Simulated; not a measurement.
**MnNiO3: relaxation and properties**

The task, for MnNiO3: find the equilibrium cell and compare with the cell as listed.

Computed with an electronic-structure code (DFT PBE, scalar-relativistic, plane waves, PAW, unless a step's input says otherwise).

## 1. The structure to begin with

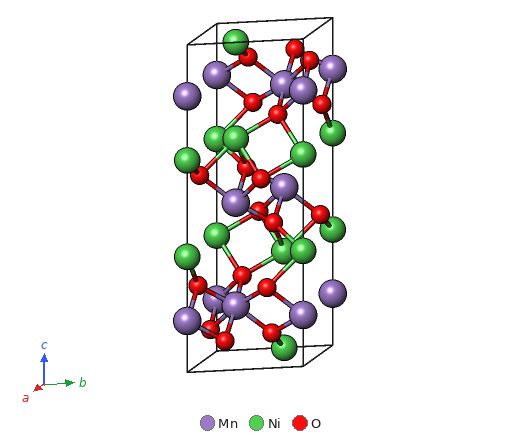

Start, viewed slightly off an axis; manganese light purple, nickel green, oxygen red. The cell drawn here is the conventional one.

As a file:

```cif
data_structure
_symmetry_space_group_name_H-M 'R-3:H'
_symmetry_Int_Tables_number 148
_cell_length_a 4.9100
_cell_length_b 4.9100
_cell_length_c 13.5810
_cell_angle_alpha 90.000
_cell_angle_beta 90.000
_cell_angle_gamma 120.000
_cell_volume 283.54
loop_
_atom_site_label
_atom_site_type_symbol
_atom_site_symmetry_multiplicity
_atom_site_Wyckoff_symbol
_atom_site_fract_x
_atom_site_fract_y
_atom_site_fract_z
_atom_site_occupancy
Mn1 Mn 6 c 0.00000 0.00000 0.15712 1
Ni1 Ni 6 c 0.33333 0.66667 0.01939 1
O1 O 18 f 0.98369 0.68436 0.24529 1
```

The structure comes from the Materials Project (structure only).

## 2. A first look at the start

Input file input.yaml:

```yaml
crystal:
  lattice:
    - [2.4549767645, 1.4173814958, 4.5270045754]
    - [-2.4549767645, 1.4173814958, 4.5270045754]
    - [0.0, -2.8347629916, 4.5270045754]
  atoms:
    - { symbol: Mn, position: [0.15711607, 0.15711607, 0.15711607], spin: 4.0 }
    - { symbol: Mn, position: [0.84288393, 0.84288393, 0.84288393], spin: 4.0 }
    - { symbol: Ni, position: [0.35272129, 0.35272129, 0.35272129], spin: 2.0 }
    - { symbol: Ni, position: [0.64727871, 0.64727871, 0.64727871], spin: 2.0 }
    - { symbol: O, position: [0.22897412, 0.9459582, 0.5609324] }
    - { symbol: O, position: [0.5609324, 0.22897412, 0.9459582] }
    - { symbol: O, position: [0.9459582, 0.5609324, 0.22897412] }
    - { symbol: O, position: [0.77102588, 0.0540418, 0.4390676] }
    - { symbol: O, position: [0.0540418, 0.4390676, 0.77102588] }
    - { symbol: O, position: [0.4390676, 0.77102588, 0.0540418] }
basis:
  ecutwfc: 420
kpoints:
  mp_grid: { grid: [6, 6, 6] }
hamiltonian:
  xc: pbe
scf:
  occupations: { method: gaussian, width: 0.1 }
  lower_state_search: "off"
output:
  forces: true
  stress: true
  eigenvalues: true
  populations: true
magnetization:
  spin_polarized: true
```

On the command line:

```bash
$ dft run input.yaml --threads 2 --pin off --max-ram 5120MiB --backend cpu --events-out ev --progress --plain --runs-dir out
```

The program printed:

```text
Warning: RAYON_NUM_THREADS=2 ignored (pool sized by the plan → 2); use --threads N
Engine: dft, aarch64-unknown-linux-gnu
Pseudopotentials: kind: paw
Pseudopotential: Mn, paw, valence charge 15, recommended cutoff 420 eV (normal), Mn.paw
Pseudopotential: Ni, paw, valence charge 18, recommended cutoff 420 eV (normal), Ni.paw
Pseudopotential: O, paw, valence charge 6, recommended cutoff 420 eV (normal), O.paw
Functional definition: PBE
  parameter kappa = 0.804
  parameter beta = 0.06672455060314922
  exchange = pbe_x(kappa = kappa, mu = beta*pi^2/3)
  correlation = pbe_c(beta = beta)
Crystal: 10 atoms, lattice volume = 94.514 Å³
Basis set: ecut = 420 eV, 1839 PW (Γ), exchange–correlation on 72×72×72 points (8 copies of the dense FFT grid, shifted against one another)
Bands: 69, of which v1, the nominal top of the filled ones, is band 51 counted from 1 (50 counted from 0)
Symmetry: 6 space group operations
Space group: R-3 (ITA 148), of the structure as read, at distance tolerance 4.6e-5 Å
Magnetic group: BNS 148.17 (UNI 1247), of the structure as read, at distance tolerance 4.6e-5 Å
k-points: 40 of 216
Non-local potential: Mn, projectors of the file, l = 0: 3, l = 1: 2, l = 2: 3, l = 3: 1
Non-local potential: Ni, projectors of the file, l = 0: 3, l = 1: 2, l = 2: 3, l = 3: 1
Non-local potential: O, projectors of the file, l = 0: 2, l = 1: 2, l = 2: 1
PAW form: soft (Blöchl's): semilocal exchange-correlation on the pseudo side does not see the compensation charge
PAW one-centre angular grid: Mn, 590 points (default); XC on 64 Gauss nodes
PAW one-centre angular grid: Ni, 590 points (default); XC on 64 Gauss nodes
PAW one-centre angular grid: O, 110 points (default); XC on 64 Gauss nodes
Initial density: superposition of atomic densities (chi_scale 0.1, normalization cell, long waves kept (reshape's long-wave potential 0.01 eV rms))
Starting moments: Σ|m| = 12 μB on 4 of 10 sites
Initial wavefunctions: pseudopotential atomic-orbital guess
Functional: x = pbe(κ = 0.804, μ = 0.2195149727645171), c = pbe(β = 0.06672455060314922)
SCF iter   1: F=—  HF=-22887.942686 eV  |F-HF|=—  |Δ(HF+E_count)|=         —  Δρ=2.88e-1 (↑8.91e-2 ↓2.88e-1)  dr2=9.33e1  dr2_m=1.37e1  M=5.530 μB ∫|m|=6.091 μB  β_m=0.30  ethr=3.10e-3  ⟨swp⟩=5.3  Hψ=18125  notcnv=0  defer=46
preconditioner: auto → Kerker (q_TF=auto, 2.763 Å⁻¹)  [metal: Δε(μ)=0.004 eV  Ē_g=12.660 eV  σ=0.100 eV  W_gap=0.02  n_scr=32 (ndim 8)  ℏωp=32.0 eV  f_vac=0.004  D(μ)=9.08/eV (n_scr^D=120)]
spin=Collinear: Kerker preconditioning applied to the charge; magnetization (m = ρ↑ − ρ↓) channel mixes plain (no charge-response kernel on spin).
SCF iter   2: F=—  HF=-22879.650486 eV  |F-HF|=—  |Δ(HF+E_count)|=    8.29e0  Δρ=8.08e-2 (↑8.08e-2 ↓7.14e-2)  dr2=8.00e0  dr2_m=1.56e0  M=9.939 μB ∫|m|=10.175 μB  β_m=0.30  ethr=3.10e-3  ⟨swp⟩=4.0  Hψ=12872  notcnv=0  defer=702
preconditioner: auto → Resta (q_TF=auto, 2.763 Å⁻¹)  ε∞=7.3  [insulator: Δε(μ)=0.109 eV  Ē_g=12.723 eV  σ=0.100 eV  W_gap=0.56  n_scr=32 (ndim 8)  ℏωp=32.0 eV  f_vac=0.002  D(μ)=1.93/eV (n_scr^D=14)  ε∞_Penn≈7.3]
spin=Collinear: Resta preconditioning applied to the charge; magnetization (m = ρ↑ − ρ↓) channel mixes plain (no charge-response kernel on spin).
SCF iter   3: F=—  HF=-22878.808636 eV  |F-HF|=—  |Δ(HF+E_count)|=   8.42e-1  Δρ=5.31e-2 (↑5.31e-2 ↓4.56e-2)  dr2=1.79e0  dr2_m=1.34e0  M=9.788 μB ∫|m|=10.002 μB  β_m=0.30  ethr=3.10e-3  ⟨swp⟩=3.5  Hψ=10462  notcnv=0  defer=710
Mixer restart at iter 3: flushing history
spin-set hold released at iteration 3 (the charge has settled, or the pull on large starting moments outlasts its swing): the magnetisation degrees of freedom join the quasi-Newton model from the next iteration; the mixer history was flushed
SCF iter   4: F=—  HF=-22879.046534 eV  |F-HF|=—  |Δ(HF+E_count)|=   2.38e-1  Δρ=3.73e-2 (↑2.97e-2 ↓3.73e-2)  dr2=7.07e-1  dr2_m=6.87e-1  M=9.808 μB ∫|m|=9.985 μB  β_m=0.51  ethr=1.75e-3  ⟨swp⟩=2.7  Hψ=7649  notcnv=0  defer=711
SCF iter   5: F=—  HF=-22879.627609 eV  |F-HF|=—  |Δ(HF+E_count)|=   5.81e-1  Δρ=3.77e-2 (↑3.77e-2 ↓1.46e-2)  dr2=1.74e0  dr2_m=2.38e-1  M=9.957 μB ∫|m|=10.067 μB  β_m=0.49  ethr=6.93e-4  ⟨swp⟩=2.7  Hψ=8652  notcnv=0  defer=711
SCF iter   6: F=—  HF=-22879.613589 eV  |F-HF|=—  |Δ(HF+E_count)|=   1.40e-2  Δρ=1.57e-2 (↑6.51e-3 ↓1.57e-2)  dr2=1.82e-1  dr2_m=6.71e-2  M=9.992 μB ∫|m|=10.080 μB  β_m=0.66  ethr=6.93e-4  ⟨swp⟩=3.6  Hψ=10286  notcnv=0  defer=710
SCF iter   7: F=—  HF=-22879.624265 eV  |F-HF|=—  |Δ(HF+E_count)|=   1.07e-2  Δρ=6.20e-3 (↑6.20e-3 ↓5.14e-3)  dr2=5.41e-2  dr2_m=9.01e-3  M=9.988 μB ∫|m|=10.062 μB  β_m=0.68  ethr=1.79e-4  ⟨swp⟩=2.1  Hψ=8523  notcnv=0  defer=710
SCF iter   8: F=—  HF=-22879.622372 eV  |F-HF|=—  |Δ(HF+E_count)|=   1.89e-3  Δρ=3.04e-3 (↑1.92e-3 ↓3.04e-3)  dr2=1.47e-2  dr2_m=1.08e-3  M=9.992 μB ∫|m|=10.062 μB  β_m=0.84  ethr=5.31e-5  ⟨swp⟩=2.1  Hψ=7566  notcnv=0  defer=710
SCF iter   9: F=—  HF=-22879.622403 eV  |F-HF|=—  |Δ(HF+E_count)|=   3.11e-5  Δρ=1.22e-3 (↑7.41e-4 ↓1.22e-3)  dr2=2.47e-3  dr2_m=9.30e-5  M=9.994 μB ∫|m|=10.063 μB  β_m=0.78  ethr=1.44e-5  ⟨swp⟩=1.9  Hψ=6375  notcnv=0  defer=710
SCF iter  10: F=—  HF=-22879.622113 eV  |F-HF|=—  |Δ(HF+E_count)|=   2.90e-4  Δρ=1.26e-4 (↑1.06e-4 ↓1.26e-4)  dr2=6.18e-5  dr2_m=2.40e-6  M=9.994 μB ∫|m|=10.063 μB  β_m=0.89  ethr=2.42e-6  ⟨swp⟩=2.7  Hψ=8030  notcnv=0  defer=710
SCF iter  11: F=—  HF=-22879.622166 eV  |F-HF|=—  |Δ(HF+E_count)|=   5.27e-5  Δρ=7.89e-5 (↑7.89e-5 ↓7.88e-5)  dr2=2.18e-5  dr2_m=5.96e-7  M=9.994 μB ∫|m|=10.064 μB  β_m=0.94  ethr=6.06e-8  ⟨swp⟩=2.0  Hψ=7277  notcnv=0  defer=710
SCF iter  12: F=—  HF=-22879.622171 eV  |F-HF|=—  |Δ(HF+E_count)|=   5.53e-6  Δρ=3.80e-5 (↑1.64e-5 ↓3.80e-5)  dr2=2.13e-6  dr2_m=1.82e-7  M=9.994 μB ∫|m|=10.063 μB  β_m=0.97  ethr=2.14e-8  ⟨swp⟩=2.0  Hψ=7064  notcnv=0  defer=710
SCF iter  13: F=—  HF=-22879.622172 eV  |F-HF|=—  |Δ(HF+E_count)|=   3.29e-7  Δρ=1.40e-5 (↑1.04e-5 ↓1.40e-5)  dr2=4.10e-7  dr2_m=4.74e-9  M=9.994 μB ∫|m|=10.063 μB  β_m=0.88  ethr=2.09e-9  ⟨swp⟩=1.9  Hψ=5269  notcnv=0  defer=710
SCF iter  14: F=-22879.622172 eV  HF=-22879.622172 eV  |F-HF|=2.46e-8  |Δ(HF+E_count)|=   3.68e-8  Δρ=4.82e-6 (↑2.06e-6 ↓4.82e-6)  dr2=3.56e-8  dr2_m=3.33e-9  M=9.994 μB ∫|m|=10.064 μB  ethr=9.80e-11  ⟨swp⟩=10.5  Hψ=27231  notcnv=0
SCF 1 converged in 14 iterations: F = -22879.622172 eV  dr2 = 3.56e-8
SCF converged after 14 iterations
Magnetization: 9.9940 μB (55.9970 up, 46.0030 down)
Absolute magnetization: 10.0670 μB (∫|ρ↑−ρ↓|, with the PAW one-centre terms)
Spin contamination: 0.0670 ħ² per cell (⟨S²⟩ above its minimum at these occupations)
Per-site moments (μB) at R_I (Å): [(2.512944132142686, 0.7816345693371579), (2.5129441321426884, 0.7816345693371582), (1.5127209653332303, 0.8222441109459195), (1.5127209653332314, 0.8222441109459194), (0.1538876327303829, 0.7816345693371584), (0.15388763273038247, 0.7816345693371582), (0.15388763273038245, 0.7816345693371582), (0.15388763273038264, 0.781634569337158), (0.15388763273038236, 0.7816345693371579), (0.15388763273038242, 0.7816345693371579)]
Free energy (F): -22879.622172 eV
Harris-Foulkes:  -22879.622172 eV  (|F-HF|=2.46e-8)
Internal energy: -22879.621125 eV  (E = F + TS)
E sigma→0 (E₀):  -22879.621648 eV
Entropy (-TS):   -0.001047 eV (-0.105 meV/atom)
Fermi energy:    12.009688 eV
--- Per-component energies (eV) ---
  E_band       = -1308.883184
  E_kinetic    = 2201.913252
  E_local      = -14216.883418  (includes V_loc(G=0)·N_el)
  E_nonlocal   = 2047.698804
  E_hartree    = 5785.559772
  E_xc         = -833.795185
  E_vxc        = -1067.050313  (∫ρ·V_xc dr)
  E_paw        = -6801.363598  (= ΣΔE_a)
  E_vpaw       = -1845.706454  (= ΣTr[D̂ρ^β])
  E_aug_tail   = 0.015669  (compensation charges beyond the density's cutoff)
  E_ewald      = -11062.766422
  E_smearing   = -0.001047  (= −TS)
  E_closure    = -0.000000  (closes the sum)
  Σ components = -22879.622172   (vs F -22879.622172, Δ=0.00e0)
--- Forces (eV/Å), atoms counted from 1 ---
  atom   1  Mn    -0.00000000    -0.00000000     0.04137289
  atom   2  Mn     0.00000000     0.00000000    -0.04137289
  atom   3  Ni     0.00000000     0.00000000    -0.03906057
  atom   4  Ni    -0.00000000    -0.00000000     0.03906057
  atom   5  O      0.16688809    -0.05122811     0.15620785
  atom   6  O     -0.03907920     0.17014339     0.15620785
  atom   7  O     -0.12780890    -0.11891527     0.15620785
  atom   8  O     -0.16688809     0.05122811    -0.15620785
  atom   9  O      0.12780890     0.11891527    -0.15620785
  atom  10  O      0.03907920    -0.17014339    -0.15620785
  max |Σ_I F_I| component: 2.78e-17 eV/Å
--- Stress (GPa, compression-positive) ---
        6.016516       0.000001      -0.000000
       -0.000001       6.016516      -0.000000
       -0.000000      -0.000000       5.012138
  P = ⅓ Tr σ = 5.6817 GPa (56.817 kbar)
--- Band table (eV; the first three rows and the last of 80) ---
  k-point 0 ↑: bands = ["-92.6463", "-92.6444", "-70.0737", "-70.0595", "-53.0501", "-53.0481", "-53.0109", "-53.0109", "-52.9973", "-52.9973", "-38.8336", "-38.8336", "-38.7572", "-38.7572", "-38.7459", "-38.7246", "-8.2951", "-6.5179", "-6.5067", "-6.5067", "-6.4554", "-6.4554", "4.0758", "5.1878", "5.1951", "5.1951", "5.2170", "5.2170", "5.9913", "5.9913", "6.4213", "6.4295", "6.4295", "7.3196", "7.9638", "7.9638", "8.0920", "8.9671", "8.9671", "9.0727", "9.2236", "9.2236", "9.3700", "9.6614", "9.6614", "9.7411", "9.8177", "9.8177", "10.6277", "10.6277", "10.7440", "10.8391", "11.1836", "11.1836", "11.4297", "11.4297", "13.6441", "13.6441", "14.0926", "14.0926", "16.6212", "20.2838", "22.5710", "23.0668", "23.1743", "23.1743", "23.5003", "24.5438", "24.5438"]
  k-point 1 ↑: bands = ["-92.6462", "-92.6445", "-70.0729", "-70.0603", "-53.0500", "-53.0483", "-53.0111", "-53.0101", "-52.9979", "-52.9970", "-38.8351", "-38.8298", "-38.7613", "-38.7557", "-38.7445", "-38.7256", "-8.1797", "-6.6184", "-6.5416", "-6.5165", "-6.4788", "-6.4454", "4.1986", "4.9398", "5.0424", "5.2024", "5.3421", "5.4353", "6.0306", "6.1355", "6.1973", "6.3636", "6.6634", "7.5233", "7.6172", "8.0109", "8.3215", "8.6050", "8.7911", "8.9707", "9.2401", "9.3678", "9.4142", "9.6090", "9.6749", "9.8152", "9.8480", "9.9557", "10.5218", "10.6303", "10.6978", "10.8547", "11.1668", "11.2636", "11.4015", "11.5661", "13.5392", "13.6115", "13.9367", "14.0021", "17.1339", "20.6010", "22.0096", "22.5587", "22.7399", "23.3258", "23.7210", "24.9026", "25.1124"]
  k-point 2 ↑: bands = ["-92.6459", "-92.6448", "-70.0707", "-70.0625", "-53.0498", "-53.0486", "-53.0115", "-53.0084", "-52.9996", "-52.9966", "-38.8379", "-38.8207", "-38.7712", "-38.7531", "-38.7409", "-38.7285", "-7.8625", "-6.9337", "-6.5997", "-6.5462", "-6.4842", "-6.4422", "4.3958", "4.7879", "5.0052", "5.2286", "5.4842", "5.5981", "5.9788", "6.2162", "6.3129", "6.6171", "6.7082", "7.1912", "7.5797", "7.8576", "8.0095", "8.2266", "8.6047", "8.9143", "9.2219", "9.3091", "9.7049", "9.7951", "9.8653", "10.0053", "10.0989", "10.1635", "10.3747", "10.4048", "10.5948", "10.7278", "11.2232", "11.3544", "11.5530", "11.7414", "13.3156", "13.5215", "13.6661", "13.7986", "18.3096", "20.5237", "21.5902", "21.9925", "22.3875", "23.3061", "24.3650", "24.8347", "24.9779"]
  k-point 39 ↓: bands = ["-90.6607", "-90.6586", "-66.8389", "-66.8228", "-51.0930", "-51.0930", "-51.0839", "-51.0815", "-51.0778", "-51.0778", "-35.6810", "-35.6810", "-35.6100", "-35.5919", "-35.5919", "-35.5824", "-7.4647", "-6.9254", "-6.1814", "-6.1814", "-6.1651", "-6.1651", "5.6790", "5.9116", "6.0026", "6.0026", "6.1058", "6.1058", "6.6303", "6.6303", "6.8152", "6.8810", "7.4144", "7.4144", "8.3891", "8.9353", "9.0343", "9.0343", "9.1163", "9.1163", "10.9623", "10.9623", "11.0453", "11.1051", "11.1051", "11.1746", "12.5702", "12.5702", "12.6717", "12.6717", "13.0291", "13.3316", "13.6546", "13.6546", "14.0760", "14.0760", "14.8095", "14.8095", "15.2649", "15.2649", "19.2956", "19.6750", "22.7467", "23.6900", "23.8365", "23.8365", "24.5077", "24.5077", "25.4974"]
--- Löwdin populations: 10 sites ---
  site symbol       q [e]    m [muB]
     0     Mn     13.6593     2.8399
     1     Mn     13.6593     2.8399
     2     Ni     16.8240     1.4951
     3     Ni     16.8240     1.4951
     4      O      6.7700     0.2135
     5      O      6.7700     0.2135
     6      O      6.7700     0.2135
     7      O      6.7700     0.2135
     8      O      6.7700     0.2135
     9      O      6.7700     0.2135
  spilling = 0.004054 (of n_electrons = 102.000000)
```

Run time: 24 s. Hardware: 2 threads of Arm Neoverse V2, shared host; peak memory 0.64 GiB.

By site:

```
atom  moment in the atom's sphere (μB)  Löwdin electrons
 Mn1                              2.51             13.66
 Mn2                              2.51             13.66
 Ni3                              1.51             16.82
 Ni4                              1.51             16.82
  O5                              0.15              6.77
  O6                              0.15              6.77
  O7                              0.15              6.77
  O8                              0.15              6.77
  O9                              0.15              6.77
 O10                              0.15              6.77
```

The Löwdin counts miss 0.41 of the 102 electrons, which the atomic orbitals do not span, so they are no charges.

Read-out: pressure 5.7 GPa, largest force 0.23 eV/Å, gap on this mesh 0.24 eV. By this gap the next run takes a mesh of 12×12×12 and a smearing of 0.01 eV.

(Continued in part 2 of 4.)
